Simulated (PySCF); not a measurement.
# C₁₀H₉N: energy and gradient calculation

- system: C₁₀H₉N
- method: BLYP/cc-pVDZ, RKS (PySCF 2.14.0)

The geometry comes from this level: GFN2-xTB. Figures and captions count atoms from 1; the log counts them from 0 in places.

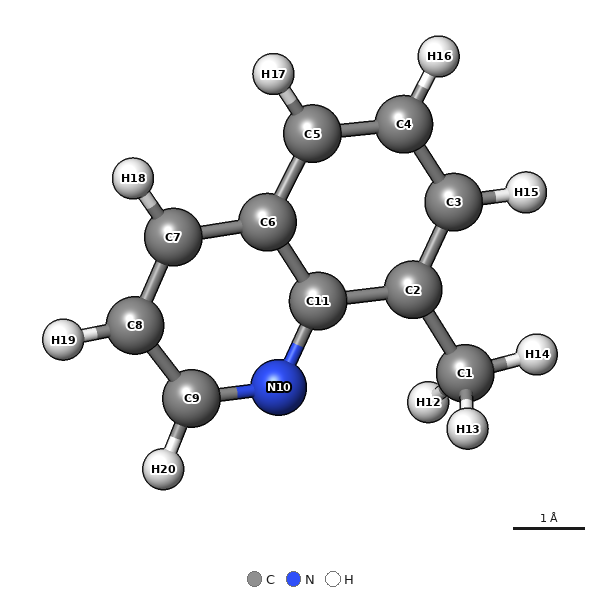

The structure (ball-and-stick view, seen at a tilt; atoms are numbered from 1 in the order of the input). Bond lengths as drawn: C–C 1.37 to 1.49 Å, C–H 1.08 to 1.09 Å and C–N 1.30 to 1.35 Å.

## The input (calc.py)
```python
from pyscf import gto, dft

mol = gto.M(
    atom='''
C    1.513720  -2.021740  -0.860260
C    0.269970  -1.272970  -0.507820
C   -0.979810  -1.816030  -0.656940
C   -2.138980  -1.099010  -0.321850
C   -2.051820   0.173080   0.167850
C   -0.789690   0.775730   0.340280
C   -0.623420   2.083600   0.841030
C    0.638110   2.595430   0.976940
C    1.729560   1.788290   0.609400
N    1.615880   0.577300   0.144240
C    0.383880   0.048650  -0.000160
H    2.155630  -2.105110   0.014390
H    2.072850  -1.474850  -1.616770
H    1.278700  -3.015580  -1.232340
H   -1.081790  -2.820810  -1.042580
H   -3.103730  -1.566300  -0.455850
H   -2.938640   0.733000   0.429150
H   -1.497410   2.662170   1.109000
H    0.805550   3.591850   1.356910
H    2.741440   2.163310   0.705350
''',
    spin=0,
    max_memory=39680,
    charge=0,
    basis='cc-pvdz',
    verbose=4,
)

mf = dft.RKS(mol)
mf.xc = 'blyp'
mf = mf.density_fit(auxbasis='def2-universal-jkfit')
mf.grids.level = 3
mf.conv_tol = 1e-09
mf.kernel()

energy = mf.e_tot
print('E(%s) = %.9f' % ('BLYP', energy))
grad = mf.nuc_grad_method().kernel()
```

Launched with:
```bash
OMP_NUM_THREADS=8 python calc.py
```

## Output
```
PySCF version 2.14.0

[INPUT] num. atoms = 20
[INPUT] num. electrons = 76
[INPUT] charge = 0
[INPUT] spin (= nelec alpha-beta = 2S) = 0
[INPUT] symmetry False subgroup None
[INPUT] Mole.unit = angstrom
[INPUT] Symbol           X                Y                Z      unit          X                Y                Z       unit  Magmom
[INPUT]  1 C      1.513720000000  -2.021740000000  -0.860260000000 AA    2.860516229277  -3.820534895078  -1.625655795918 Bohr   0.0
[INPUT]  2 C      0.269970000000  -1.272970000000  -0.507820000000 AA    0.510169361849  -2.405564664788  -0.959640720577 Bohr   0.0
[INPUT]  3 C     -0.979810000000  -1.816030000000  -0.656940000000 AA   -1.851572554110  -3.431799333994  -1.241436680272 Bohr   0.0
[INPUT]  4 C     -2.138980000000  -1.099010000000  -0.321850000000 AA   -4.042086385922  -2.076827908158  -0.608208353191 Bohr   0.0
[INPUT]  5 C     -2.051820000000   0.173080000000   0.167850000000 AA   -3.877377856905   0.327073797640   0.317190530008 Bohr   0.0
[INPUT]  6 C     -0.789690000000   0.775730000000   0.340280000000 AA   -1.492297823308   1.465917246609   0.643036005667 Bohr   0.0
[INPUT]  7 C     -0.623420000000   2.083600000000   0.841030000000 AA   -1.178093060576   3.937433353144   1.589316362543 Bohr   0.0
[INPUT]  8 C      0.638110000000   2.595430000000   0.976940000000 AA    1.205853137346   4.904651875480   1.846149040133 Bohr   0.0
[INPUT]  9 C      1.729560000000   1.788290000000   0.609400000000 AA    3.268394716003   3.379378331298   1.151599100310 Bohr   0.0
[INPUT] 10 N      1.615880000000   0.577300000000   0.144240000000 AA    3.053570650162   1.090938891711   0.272574096207 Bohr   0.0
[INPUT] 11 C      0.383880000000   0.048650000000  -0.000160000000 AA    0.725428064698   0.091935175960  -0.000302356180 Bohr   0.0
[INPUT] 12 H      2.155630000000  -2.105110000000   0.014390000000 AA    4.073550325896  -3.978081362083   0.027193158932 Bohr   0.0
[INPUT] 13 H      2.072850000000  -1.474850000000  -1.616770000000 AA    3.917118797305  -2.787062574815  -3.055252506413 Bohr   0.0
[INPUT] 14 H      1.278700000000  -3.015580000000  -1.232340000000 AA    2.416392795481  -5.698620306716  -2.328785092347 Bohr   0.0
[INPUT] 15 H     -1.081790000000  -2.820810000000  -1.042580000000 AA   -2.044286824293  -5.330558349434  -1.970190662949 Bohr   0.0
[INPUT] 16 H     -3.103730000000  -1.566300000000  -0.455850000000 AA   -5.865199664596  -2.959878028906  -0.861431653883 Bohr   0.0
[INPUT] 17 H     -2.938640000000   0.733000000000   0.429150000000 AA   -5.553224778692   1.385169249306   0.810975966357 Bohr   0.0
[INPUT] 18 H     -1.497410000000   2.662170000000   1.109000000000 AA   -2.829694796185   5.030772197033   2.095706272143 Bohr   0.0
[INPUT] 19 H      0.805550000000   3.591850000000   1.356910000000 AA    1.522268879643   6.787612780519   2.564188275684 Bohr   0.0
[INPUT] 20 H      2.741440000000   2.163310000000   0.705350000000 AA    5.180570786928   4.088063422533   1.332918321962 Bohr   0.0

nuclear repulsion = 557.121532838024
number of shells = 82
number of NR pGTOs = 349
number of NR cGTOs = 199
basis = cc-pvdz
ecp = {}

******** <class 'pyscf.df.df_jk.DFRKS'> ********
method = DFRKS
initial guess = minao
damping factor = 0
level_shift factor = 0
DIIS = <class 'pyscf.scf.diis.CDIIS'>
diis_start_cycle = 1
diis_space = 8
diis_damp = 0
SCF conv_tol = 1e-09
SCF conv_tol_grad = None
SCF max_cycles = 50
direct_scf = False
XC library pyscf.dft.libxc version 7.0.0
    S. Lehtola, C. Steigemann, M. J.T. Oliveira, and M. A.L. Marques.,  SoftwareX 7, 1–5 (2018)
XC functionals = blyp
    A. D. Becke.,  Phys. Rev. A 38, 3098 (1988)
    C. Lee, W. Yang, and R. G. Parr.,  Phys. Rev. B 37, 785 (1988)
    B. Miehlich, A. Savin, H. Stoll, and H. Preuss.,  Chem. Phys. Lett. 157, 200 (1989)
radial grids:
    Treutler-Ahlrichs [JCP 102, 346 (1995); DOI:10.1063/1.469408] (M4) radial grids

becke partition: Becke, JCP 88, 2547 (1988); DOI:10.1063/1.454033
pruning grids: <function nwchem_prune>
grids dens level: 3
symmetrized grids: False
atomic radii adjust function: <function treutler_atomic_radii_adjust>
small_rho_cutoff = 0
Set gradient conv threshold to 3.16228e-05
Initial guess from minao.
tot grids = 243360
init E= -442.673119340224
  HOMO = -0.272814323917972  LUMO = -0.143709743844485  gap/eV = 3.51311
cycle= 1 E= -440.95595449696  delta_E= 1.72  |g|= 0.608  |ddm|= 5.42
  HOMO = -0.107521046384849  LUMO = -0.00108007966424495  gap/eV = 2.89641
cycle= 2 E= -440.854990309851  delta_E= 0.101  |g|= 0.865  |ddm|= 2.17
  HOMO = -0.196354491607655  LUMO = -0.0663765602695139  gap/eV = 3.53688
cycle= 3 E= -441.051856705816  delta_E= -0.197  |g|= 0.228  |ddm|=  1.4
  HOMO = -0.195169350304822  LUMO = -0.0718365228245745  gap/eV = 3.35606
cycle= 4 E= -441.064788257097  delta_E= -0.0129  |g|= 0.0736  |ddm|= 0.308
  HOMO = -0.196003157802418  LUMO = -0.0712522281644468  gap/eV = 3.39465
cycle= 5 E= -441.066080044566  delta_E= -0.00129  |g|= 0.0278  |ddm|= 0.114
  HOMO = -0.195666832709807  LUMO = -0.0703310488750177  gap/eV = 3.41056
cycle= 6 E= -441.066283467001  delta_E= -0.000203  |g|= 0.011  |ddm|= 0.0441
  HOMO = -0.195408078703373  LUMO = -0.0703004076724691  gap/eV = 3.40435
cycle= 7 E= -441.066314610107  delta_E= -3.11e-05  |g|= 0.00489  |ddm|= 0.0157
  HOMO = -0.195556740662069  LUMO = -0.0703766953525609  gap/eV = 3.40632
cycle= 8 E= -441.066321212514  delta_E= -6.6e-06  |g|= 0.000623  |ddm|= 0.00592
  HOMO = -0.195563454196829  LUMO = -0.0704109208143131  gap/eV = 3.40557
cycle= 9 E= -441.066321279945  delta_E= -6.74e-08  |g|= 0.000404  |ddm|= 0.00127
  HOMO = -0.195573500849254  LUMO = -0.070411251713788  gap/eV = 3.40584
cycle= 10 E= -441.066321323842  delta_E= -4.39e-08  |g|= 8.64e-05  |ddm|= 0.00052
  HOMO = -0.195575689567544  LUMO = -0.0704132349822335  gap/eV = 3.40584
cycle= 11 E= -441.066321325103  delta_E= -1.26e-09  |g|= 5.15e-05  |ddm|= 0.000132
  HOMO = -0.195573639240392  LUMO = -0.070411238534724  gap/eV = 3.40584
cycle= 12 E= -441.066321325792  delta_E= -6.9e-10  |g|= 7.49e-06  |ddm|= 6.31e-05
  HOMO = -0.195574054858943  LUMO = -0.0704118642445271  gap/eV = 3.40584
```

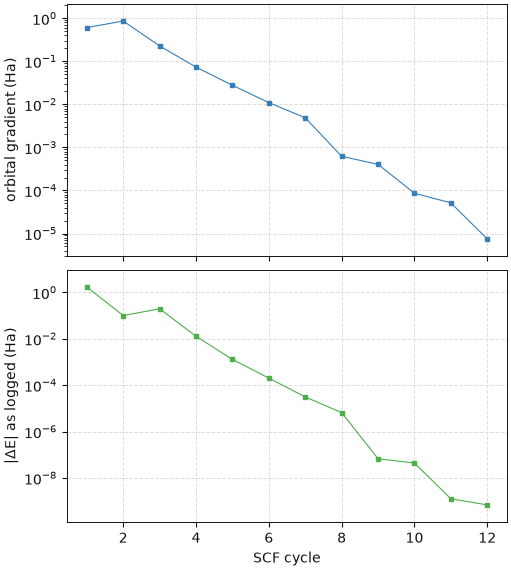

Convergence of the self-consistent field: orbital gradient and size of the energy change against the SCF cycle. The residual falls almost steadily, with no more than small rises.

```
Extra cycle  E= -441.066321325752  delta_E= 3.98e-11  |g|= 1.42e-05  |ddm|= 2.32e-05
converged SCF energy = -441.066321325752
E(BLYP) = -441.066321326

******** <class 'pyscf.df.grad.rks.Gradients'> for <class 'pyscf.df.df_jk.DFRKS'> ********
unit = Eh/Bohr
grid_response = False
--------------- DFRKS gradients ---------------
         x                y                z
0 C     0.0047559235    -0.0005406930    -0.0004838072
1 C    -0.0102882585     0.0037007004     0.0019540180
2 C     0.0047033189     0.0067463801     0.0024665572
3 C     0.0073519129     0.0056544203     0.0018206466
4 C     0.0049298596    -0.0072414206    -0.0031155112
5 C     0.0043489353    -0.0029484637    -0.0013680266
6 C     0.0062528708    -0.0009756075    -0.0005737357
7 C    -0.0023953505    -0.0069881634    -0.0027402617
8 C    -0.0060300359    -0.0148151779    -0.0054389089
9 N    -0.0218457897     0.0219031081     0.0095765177
10 C     0.0063995145     0.0022149082     0.0005578378
11 H    -0.0102208671     0.0016578672    -0.0088501202
12 H    -0.0093412573    -0.0050714947     0.0085498170
13 H     0.0016869118     0.0121599800     0.0046280571
14 H     0.0006684360     0.0123946741     0.0047544066
15 H     0.0122260529     0.0055132929     0.0015498184
16 H     0.0113621940    -0.0066926906    -0.0031483686
17 H     0.0103568402    -0.0070878992    -0.0032952873
18 H    -0.0020114128    -0.0126950515    -0.0048053589
19 H    -0.0128567159    -0.0068427982    -0.0020141007
----------------------------------------------
```

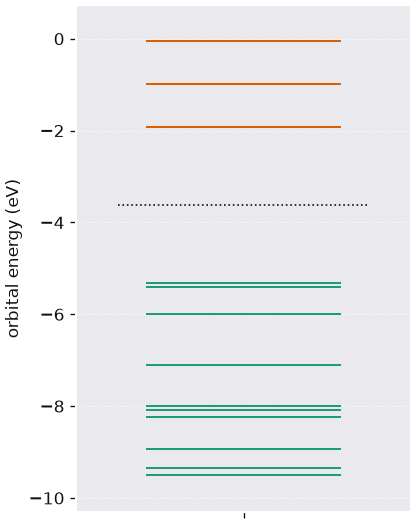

Orbital energies near the frontier; the dotted line parts filled from empty levels, and levels within 0.02 eV of each other stand side by side. Highest filled −5.32 eV, lowest empty −1.92 eV, 3.40 eV apart.

## Summary

- outcome: converged
- total energy: −441.066321 hartree
- basis functions: 199
- largest force: 1.665 eV/Å
- HOMO: −5.32 eV
- LUMO: −1.92 eV
- dipole moment: 1.33 D
- hardware: 8 threads of Arm Neoverse N1, 90 GiB of memory available, host not shared
- wall time: 23 s (CPU time 3 min)
- peak memory: 1.7 GiB
